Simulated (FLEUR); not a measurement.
# Fixed-spin-moment curve of GaNi with FLEUR

Wanted: E(M) for GaNi, with its minima.

Main program and level: FLEUR MaX-R8.1; PBE; all-electron FLAPW, Dirac cores, scalar-relativistic bands.

The database entry behind the starting cell differs from later determinations by our own check (about 0.2 % long), so it need not match the best structure at ambient conditions.

## (1) The structure

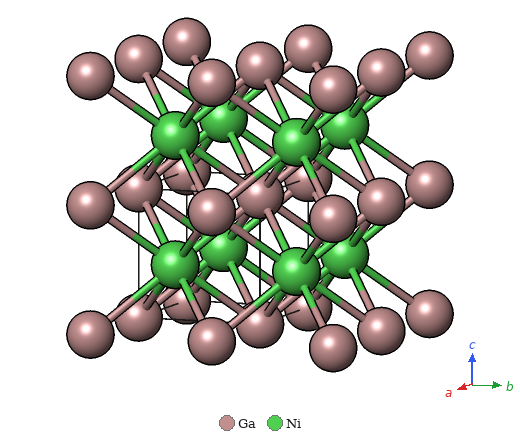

Start, viewed slightly off an axis; gallium pink, nickel green. 2×2×2 cells are drawn. Some periodic images of atoms are drawn too.

## (2) Unconstrained state

The free run tells which range of moments is worth scanning.

inpgen writes inp.xml from crystal.txt; cutoffs, mixing, functional, smearing and local orbitals are then set in the file. The k list default-1 (kpts.xml, not shown) is a Γ-centred 12×12×12 mesh; where the ranks do not divide the number of points, some are split in two of half the weight.

The input, inp.xml:

```
<?xml version="1.0" encoding="UTF-8" standalone="no"?>
<fleurInput fleurInputVersion="0.39">
   <comment>
      GaNi
   </comment>
   <calculationSetup>
      <cutoffs Kmax="3.6" Gmax="10.8" GmaxXC="10.8" numbands="0"/>
      <scfLoop itmax="120" minDistance="0.00002" maxIterBroyd="15" imix="Anderson" alpha="0.05" precondParam="0.0" spinf="2.0" sdNocoIR="T"/>
      <coreElectrons ctail="T" frcor="F" kcrel="0" coretail_lmax="0"/>
      <xcFunctional name="pbe" relativisticCorrections="F"/>
      <magnetism jspins="2"/>
      <soc l_soc="F" theta="0.0" phi="0.0" spav="F"/>
      <expertModes spex="0" secvar="F"/>
      <geometryOptimization l_f="F" forcealpha="1.0" forcemix="BFGS" epsdisp="0.00001" epsforce="0.00001"/>
      <ldaU l_linMix="F" mixParam="0.05" spinf="1.0"/>
   </calculationSetup>
   <cell>
      <bzIntegration valenceElectrons="31.0" mode="hist" fermiSmearingEnergy="0.00183747">
         <kPointListSelection listName="default-1"/>
         <xi:include xmlns:xi="http://www.w3.org/2001/XInclude" href="kpts.xml"> </xi:include>
      </bzIntegration>
      <xi:include xmlns:xi="http://www.w3.org/2001/XInclude" href="sym.xml"> </xi:include>
      <bulkLattice scale="1.0">
         <bravaisMatrix>
            <row-1>    5.4537495955955997     0.0000000000000000     0.0000000000000000</row-1>
            <row-2>    0.0000000000000000     5.4537495955955997     0.0000000000000000</row-2>
            <row-3>    0.0000000000000000     0.0000000000000000     5.4537495955955997</row-3>
         </bravaisMatrix>
      </bulkLattice>
   </cell>
   <atomSpecies>
      <species name="Gallium (Ga)" element="Ga" atomicNumber="31">
         <mtSphere radius="2.3" gridPoints="761" logIncrement="0.016"/>
         <atomicCutoffs lmax="8" lnonsphr="6"/>
         <electronConfig flipSpins="F">
            <coreConfig>(1s1/2) (2s1/2) (2p1/2) (2p3/2) (3s1/2) (3p1/2) (3p3/2)</coreConfig>
            <valenceConfig>(4s1/2) (3d3/2) (3d5/2) (4p1/2) (4p3/2)</valenceConfig>
            <stateOccupation state="(4p1/2)" spinUp="0.166667" spinDown="0.166667"/>
            <stateOccupation state="(4p3/2)" spinUp="0.333333" spinDown="0.333333"/>
         </electronConfig>
         <energyParameters s="4" p="4" d="3" f="4"/>
      </species>
      <species name="Nickel (Ni1.001" element="Ni" atomicNumber="28">
         <mtSphere radius="2.3" gridPoints="761" logIncrement="0.016"/>
         <atomicCutoffs lmax="8" lnonsphr="6"/>
         <electronConfig flipSpins="F">
            <coreConfig>(1s1/2) (2s1/2) (2p1/2) (2p3/2)</coreConfig>
            <valenceConfig>(3s1/2) (3p1/2) (3p3/2) (4s1/2) (3d3/2) (3d5/2)</valenceConfig>
            <stateOccupation state="(3d3/2)" spinUp="1.6" spinDown="1.6"/>
            <stateOccupation state="(3d5/2)" spinUp="2.9005" spinDown="1.8995"/>
         </electronConfig>
         <energyParameters s="4" p="4" d="3" f="4"/>
         <lo type="SCLO" l="0" n="3" eDeriv="0"/>
         <lo type="SCLO" l="1" n="3" eDeriv="0"/>
      </species>
   </atomSpecies>
   <atomGroups>
      <atomGroup species="Gallium (Ga)">
         <relPos label="                   1">.0000000000 .0000000000 .0000000000</relPos>
         <force calculate="T" relaxXYZ="TTT"/>
      </atomGroup>
      <atomGroup species="Nickel (Ni1.001">
         <relPos label="                   2">1.000/2.000 1.000/2.000 1.000/2.000</relPos>
         <force calculate="T" relaxXYZ="TTT"/>
      </atomGroup>
   </atomGroups>
   <output dos="F" band="F" slice="F">
      <bandDOS minEnergy="-.5*Htr" maxEnergy="0.5*Htr" sigma="0.015" storeEVData="T"/>
      <plotting iplot="0" polar="F">
         <plot TwoD="T" vec1="  1.0  0.0  0.0" vec2="  0.0  1.0  0.0" vec3="  0.0  0.0  1.0" zero="  0.0  0.0  0.0" file="plot"/>
      </plotting>
      <moessbauerParams electricFieldGradient="F" isomerShift="F" coreHyperfine="F" valenceHyperfine="F"/>
   </output>
</fleurInput>
```

The input, crystal.txt:

```
GaNi
&input film=F cartesian=F /
2.88600000000  0.00000000000  0.00000000000
0.00000000000  2.88600000000  0.00000000000
0.00000000000  0.00000000000  2.88600000000
1.8897261246
1.0 1.0 1.0

2
31 0.00000000000  0.00000000000  0.00000000000
28 0.50000000000  0.50000000000  0.50000000000 : 1.001

&kpt div1=12 div2=12 div3=12 gamma=T /
```

The run is started by

```bash
OMP_NUM_THREADS=1 inpgen -f crystal.txt > inpgen.log  # inp.xml is then edited as shown
OMP_NUM_THREADS=1 mpirun -n 4 fleur_MPI > fleur.log
```

The program printed:

```text
Welcome to FLEUR        (www.flapw.de)
      MaX-Release 8.1          (www.max-centre.eu)

 ========== k-point set info ==========
 Selected k-point list: default-1
 k-point list type: mesh
 12 x 12 x 12
 Number of k points: 84

 ------------Calculation Setup---------------------------
 Number of MPI-tasks      :            4
 Number of PE/node        :            4
 Number of OMP-threads    :            1
 k-points in parallel     :            4
 pe's per k-point         :            1
 No of k-point loops      :           21
 Eigenvalue solver        :       lapack
 Number of basis functions:          148
 Approximate size of matrices (H+S) per k-point:         0.000 GB
 --------------------------------------------------------
 Iteration:     1   Distance:      24.13109980 me/bohr^3
 Iteration:     2   Distance:      20.91268822 me/bohr^3
 Iteration:     3   Distance:      16.33139351 me/bohr^3
 Iteration:     4   Distance:      12.65796556 me/bohr^3
 Iteration:     5   Distance:       6.59136304 me/bohr^3
 Iteration:     6   Distance:       5.53619963 me/bohr^3
 Iteration:     7   Distance:       4.96460171 me/bohr^3
 Iteration:     8   Distance:       2.56809863 me/bohr^3
 Iteration:     9   Distance:       1.36354092 me/bohr^3
 Iteration:    10   Distance:       0.38593678 me/bohr^3
 Iteration:    11   Distance:       0.28853810 me/bohr^3
 Iteration:    12   Distance:       0.09379010 me/bohr^3
 Iteration:    13   Distance:       0.05321437 me/bohr^3
 Iteration:    14   Distance:       0.00524707 me/bohr^3
 Iteration:    15   Distance:       0.00757177 me/bohr^3
 Iteration:    16   Distance:       0.00738370 me/bohr^3
 Iteration:    17   Distance:       0.00251513 me/bohr^3
 Iteration:    18   Distance:       0.00156863 me/bohr^3
 Iteration:    19   Distance:       0.00074010 me/bohr^3
 Iteration:    20   Distance:       0.00018708 me/bohr^3
 Iteration:    21   Distance:       0.00016513 me/bohr^3
 Iteration:    22   Distance:       0.00003351 me/bohr^3
 Iteration:    23   Distance:       0.00000829 me/bohr^3

 ********************************************************************
 Run finished successfully
 Stop message:
   all done
 ********************************************************************

--- out.xml (last complete iteration) ---
<iteration numberForCurrentRun="   23" overallNumber="   23">
         <energyParameters units="Htr">
            <atomicEP atomType="1" spin="1" branch="4s" branchLowest="-4.93" branchHighest="1.13" value="0.0806789963"/>
            <atomicEP atomType="1" spin="1" branch="4p" branchLowest="-3.12" branchHighest="1.77" value="0.2678444663"/>
            <atomicEP atomType="1" spin="1" branch="3d" branchLowest="-9.99" branchHighest="-0.16" value="-0.1878504983"/>
            <atomicEP atomType="1" spin="1" branch="4f" branchLowest="-9.99" branchHighest="3.52" value="0.6148622107"/>
            <atomicEP atomType="2" spin="1" branch="4s" branchLowest="-3.42" branchHighest="1.67" value="0.1941200988"/>
            <atomicEP atomType="2" spin="1" branch="4p" branchLowest="-1.96" branchHighest="2.27" value="0.3345349340"/>
            <atomicEP atomType="2" spin="1" branch="3d" branchLowest="-9.99" branchHighest="0.40" value="0.2911481019"/>
            <atomicEP atomType="2" spin="1" branch="4f" branchLowest="-9.99" branchHighest="3.64" value="0.6545179955"/>
            <loAtomicEP atomType="2" spin="1" branch="3s" branchLowest="-35.41" branchHighest="-3.42" value="-3.4252205289"/>
            <loAtomicEP atomType="2" spin="1" branch="3p" branchLowest="-30.37" branchHighest="-1.96" value="-1.9714405780"/>
            <atomicEP atomType="1" spin="2" branch="4s" branchLowest="-4.93" branchHighest="1.13" value="0.0806790086"/>
            <atomicEP atomType="1" spin="2" branch="4p" branchLowest="-3.12" branchHighest="1.77" value="0.2678444791"/>
            <atomicEP atomType="1" spin="2" branch="3d" branchLowest="-9.99" branchHighest="-0.16" value="-0.1878504982"/>
            <atomicEP atomType="1" spin="2" branch="4f" branchLowest="-9.99" branchHighest="3.52" value="0.6148622232"/>
            <atomicEP atomType="2" spin="2" branch="4s" branchLowest="-3.42" branchHighest="1.67" value="0.1941201227"/>
            <atomicEP atomType="2" spin="2" branch="4p" branchLowest="-1.96" branchHighest="2.27" value="0.3345349603"/>
            <atomicEP atomType="2" spin="2" branch="3d" branchLowest="-9.99" branchHighest="0.40" value="0.2911481175"/>
            <atomicEP atomType="2" spin="2" branch="4f" branchLowest="-9.99" branchHighest="3.64" value="0.6545180239"/>
            <loAtomicEP atomType="2" spin="2" branch="3s" branchLowest="-35.41" branchHighest="-3.42" value="-3.4252205165"/>
            <loAtomicEP atomType="2" spin="2" branch="3p" branchLowest="-30.37" branchHighest="-1.96" value="-1.9714405651"/>
         </energyParameters>
         <bandgap value="0.0012631927" units="eV"/>
         <sumValenceSingleParticleEnergies value="-17.3791822443" units="Htr"/>
         <FermiEnergy value="0.3687180704" units="Htr"/>
         <valenceDensity>
            <mtCharges spin="1">
               <mtCharge atomType="1" total="5.7968938" s="0.3946853" p="0.4089156" d="4.9764288" f="0.0133610"/>
               <mtCharge atomType="2" total="8.6190012" s="1.1941530" p="3.1995733" d="4.2158647" f="0.0075060"/>
            </mtCharges>
            <mtCharges spin="2">
               <mtCharge atomType="1" total="5.7968938" s="0.3946853" p="0.4089156" d="4.9764288" f="0.0133610"/>
               <mtCharge atomType="2" total="8.6190011" s="1.1941530" p="3.1995733" d="4.2158646" f="0.0075060"/>
            </mtCharges>
            <spinDependentCharge spin="1" total="15.5000001" interstitial="1.0841050" mtSpheres="14.4158950"/>
            <spinDependentCharge spin="2" total="15.4999999" interstitial="1.0841050" mtSpheres="14.4158949"/>
            <totalCharge value="31.0000000000"/>
         </valenceDensity>
         <coreStates atomType="     1" atomicNumber=" 31" spin="1" kinEnergy="    924.1704697463" eigValSum="   -555.0733171135" lostElectrons=" 0.000640">
            <state n="1" l="0" j="0.5" energy="-375.3265894665" weight="1.0000000000"/>
            <state n="2" l="0" j="0.5" energy="-45.8629007514" weight="1.0000000000"/>
            <state n="2" l="1" j="0.5" energy="-40.5393251844" weight="1.0000000000"/>
            <state n="2" l="1" j="1.5" energy="-39.5230810445" weight="2.0000000000"/>
            <state n="3" l="0" j="0.5" energy="-4.9315291159" weight="1.0000000000"/>
            <state n="3" l="1" j="0.5" energy="-3.2111530315" weight="1.0000000000"/>
            <state n="3" l="1" j="1.5" energy="-3.0778287374" weight="2.0000000000"/>
         </coreStates>
         <coreStates atomType="     1" atomicNumber=" 31" spin="2" kinEnergy="    924.1704697353" eigValSum="   -555.0733171179" lostElectrons=" 0.000640">
            <state n="1" l="0" j="0.5" energy="-375.3265894661" weight="1.0000000000"/>
            <state n="2" l="0" j="0.5" energy="-45.8629007517" weight="1.0000000000"/>
            <state n="2" l="1" j="0.5" energy="-40.5393251844" weight="1.0000000000"/>
            <state n="2" l="1" j="1.5" energy="-39.5230810446" weight="2.0000000000"/>
            <state n="3" l="0" j="0.5" energy="-4.9315291171" weight="1.0000000000"/>
            <state n="3" l="1" j="0.5" energy="-3.2111530326" weight="1.0000000000"/>
            <state n="3" l="1" j="1.5" energy="-3.0778287385" weight="2.0000000000"/>
         </coreStates>
         <coreStates atomType="     2" atomicNumber=" 28" spin="1" kinEnergy="    677.2658160844" eigValSum="   -427.6173063036" lostElectrons=" 0.000000">
            <state n="1" l="0" j="0.5" energy="-301.0743670060" weight="1.0000000000"/>
            <state n="2" l="0" j="0.5" energy="-35.4125484784" weight="1.0000000000"/>
            <state n="2" l="1" j="0.5" energy="-30.8052164955" weight="1.0000000000"/>
            <state n="2" l="1" j="1.5" energy="-30.1625871619" weight="2.0000000000"/>
         </coreStates>
         <coreStates atomType="     2" atomicNumber=" 28" spin="2" kinEnergy="    677.2658161285" eigValSum="   -427.6173062938" lostElectrons=" 0.000000">
            <state n="1" l="0" j="0.5" energy="-301.0743670070" weight="1.0000000000"/>
            <state n="2" l="0" j="0.5" energy="-35.4125484747" weight="1.0000000000"/>
            <state n="2" l="1" j="0.5" energy="-30.8052164932" weight="1.0000000000"/>
            <state n="2" l="1" j="1.5" energy="-30.1625871595" weight="2.0000000000"/>
         </coreStates>
         <allElectronCharges>
            <spinDependentCharge spin="1" total="29.5000000" interstitial="1.0847026" mtSpheres="28.4152975"/>
            <spinDependentCharge spin="2" total="29.4999999" interstitial="1.0847026" mtSpheres="28.4152974"/>
            <totalCharge value="58.9999999876"/>
         </allElectronCharges>
         <magneticMomentsInMTSpheres units="muBohr">
            <globalMagMoment atomType="1" vec="0.00000   0.00000   0.00000"/>
            <localMagMoment atomType="1" vec="0.00000   0.00000   0.00000"/>
            <globalMagMoment atomType="2" vec="0.00000   0.00000   0.00000"/>
            <localMagMoment atomType="2" vec="0.00000   0.00000   0.00000"/>
         </magneticMomentsInMTSpheres>
         <moessbauerParams unitsHFF="kG" unitsIS="e/bohr^3" unitsEFG="Htr/bohr^2">
         </moessbauerParams>
         <totalEnergy value="    -3464.9731675267" units="Htr">
            <sumOfEigenvalues value="    -1982.7604290731">
               <coreElectrons value="-1965.3812468288"/>
               <valenceElectrons value="-17.3791822443"/>
            </sumOfEigenvalues>
            <densityCoulombPotentialIntegral value="-5329.3414351176"/>
            <densityEffectivePotentialIntegral value="-5510.5245314142"/>
            <chargeDenXCDenIntegral value="-139.3910780891"/>
            <FockExchangeEnergyValence value="0.0000000000"/>
            <FockExchangeEnergyCore value="0.0000000000"/>
            <atomTypeDependentContributions atomType="1">
               <electronNucleiInteractionDifferentMTs value="2339.2356950157"/>
               <MadelungTerm value="-13.9413740550"/>
            </atomTypeDependentContributions>
            <atomTypeDependentContributions atomType="2">
               <electronNucleiInteractionDifferentMTs value="1826.2812952815"/>
               <MadelungTerm value="-9.2171098676"/>
            </atomTypeDependentContributions>
            <tkbTimesEntropy value="0.0002895644"/>
            <freeEnergy value="-3464.9734570911"/>
            <extrapolationTo0K value="-3464.9733123089"/>
         </totalEnergy>
         <densityConvergence units="me/bohr^3">
            <chargeDensity spin="1" distance="0.0000071222"/>
            <chargeDensity spin="2" distance="0.0000038088"/>
            <overallChargeDensity distance="0.0000082887"/>
            <spinDensity distance="0.0000078589"/>
         </densityConvergence>
      </iteration>
```

The job ended after 13 s (4 MPI ranks of Intel Xeon Platinum 8375C at 2.90GHz (Ice Lake), shared host; peak memory 0.22 GiB).

The spin moment in the muffin-tin sphere vanishes on all atoms.

Read from the output:

```
free energy                                                       : -94286.7311 eV
program's band gap on this mesh (in a metal only a level spacing) : 0.001263 eV
final state                                                       : non-magnetic
```

After 23 cycles the seed has died away: no moment is left.

## (3) No spin polarisation

inp.xml: that of step 2 with these lines changed.

```diff
@@ -10,3 +10,3 @@
       <xcFunctional name="pbe" relativisticCorrections="F"/>
-      <magnetism jspins="2"/>
+      <magnetism jspins="1"/>
       <soc l_soc="F" theta="0.0" phi="0.0" spav="F"/>
@@ -42,3 +42,3 @@
       </species>
-      <species name="Nickel (Ni1.001" element="Ni" atomicNumber="28">
+      <species name="Nickel (Ni)" element="Ni" atomicNumber="28">
          <mtSphere radius="2.3" gridPoints="761" logIncrement="0.016"/>
@@ -48,4 +48,4 @@
             <valenceConfig>(3s1/2) (3p1/2) (3p3/2) (4s1/2) (3d3/2) (3d5/2)</valenceConfig>
-            <stateOccupation state="(3d3/2)" spinUp="1.6" spinDown="1.6"/>
-            <stateOccupation state="(3d5/2)" spinUp="2.9005" spinDown="1.8995"/>
+            <stateOccupation state="(3d3/2)" spinUp="1.600000" spinDown="1.600000"/>
+            <stateOccupation state="(3d5/2)" spinUp="2.400000" spinDown="2.400000"/>
          </electronConfig>
@@ -61,3 +61,3 @@
       </atomGroup>
-      <atomGroup species="Nickel (Ni1.001">
+      <atomGroup species="Nickel (Ni)">
          <relPos label="                   2">1.000/2.000 1.000/2.000 1.000/2.000</relPos>
```

crystal.txt: that of step 2 with these lines changed.

```diff
@@ -10,3 +10,3 @@
 31 0.00000000000  0.00000000000  0.00000000000
-28 0.50000000000  0.50000000000  0.50000000000 : 1.001
+28 0.50000000000  0.50000000000  0.50000000000
```

The program printed:

```text
[banner, memory and clock lines left out]
Welcome to FLEUR        (www.flapw.de)
      MaX-Release 8.1          (www.max-centre.eu)

 ========== k-point set info ==========
 Selected k-point list: default-1
 k-point list type: mesh
 12 x 12 x 12
 Number of k points: 84

 [... set-up left out ...]
 Iteration:     1   Distance:      24.99372128 me/bohr^3
 Iteration:     2   Distance:      16.91183721 me/bohr^3
 Iteration:     3   Distance:       7.60235835 me/bohr^3
 Iteration:     4   Distance:       9.38757763 me/bohr^3
 Iteration:     5   Distance:       7.13031328 me/bohr^3
 Iteration:     6   Distance:       1.27334329 me/bohr^3
 Iteration:     7   Distance:       1.80382371 me/bohr^3
 Iteration:     8   Distance:       0.33278542 me/bohr^3
 Iteration:     9   Distance:       0.14745205 me/bohr^3
 Iteration:    10   Distance:       0.00932468 me/bohr^3
 Iteration:    11   Distance:       0.01126755 me/bohr^3
 Iteration:    12   Distance:       0.00194795 me/bohr^3
 Iteration:    13   Distance:       0.00083193 me/bohr^3
 Iteration:    14   Distance:       0.00011533 me/bohr^3
 Iteration:    15   Distance:       0.00000746 me/bohr^3

 ********************************************************************
 Run finished successfully
 Stop message:
   all done
 ********************************************************************

--- out.xml (last complete iteration) ---
<iteration numberForCurrentRun="   15" overallNumber="   15">
         [... left out ...]
         <bandgap value="0.0012634537" units="eV"/>
         <sumValenceSingleParticleEnergies value="-17.3791829708" units="Htr"/>
         <FermiEnergy value="0.3687180594" units="Htr"/>
         [... left out ...]
         <totalEnergy value="    -3464.9731676096" units="Htr">
            <sumOfEigenvalues value="    -1982.7604306206">
               <coreElectrons value="-1965.3812476498"/>
               <valenceElectrons value="-17.3791829708"/>
            </sumOfEigenvalues>
         [... left out ...]
            <freeEnergy value="-3464.9734571740"/>
            <extrapolationTo0K value="-3464.9733123918"/>
         </totalEnergy>
         <densityConvergence units="me/bohr^3">
            <chargeDensity spin="1" distance="0.0000074578"/>
         </densityConvergence>
      </iteration>
```

It took 6.1 s on 4 MPI ranks; peak memory 0.18 GiB; 24 s of CPU time.

Numbers from this step:

```yaml
free_energy: -94286.7311 eV
program_s_band_gap_on_this_mesh_in_a_metal_only_a_level_spacing: 0.001263 eV
final_state: non-magnetic (no spin polarisation)
```

Its energy lies -0.0 meV a cell from the free run's.

(Part 1 of 2 ends here.)

[Logs and program files are shortened in this print: banners, set-up blocks, solver, clock and traceback lines can be left out without a mark of their own.]

[Logs are printed without paths, hosts, clocks, repeated set-up lines and the standing remarks that a program may print on its own settings, such as how far it seeks lower states.]

[Hosts, paths, dates, database ids (printed as entryN), source tags and the programs' standing remarks are cut or masked in the printed files.]

[Where a cell is said to come from a database of computed structures, the database is the Materials Project.]
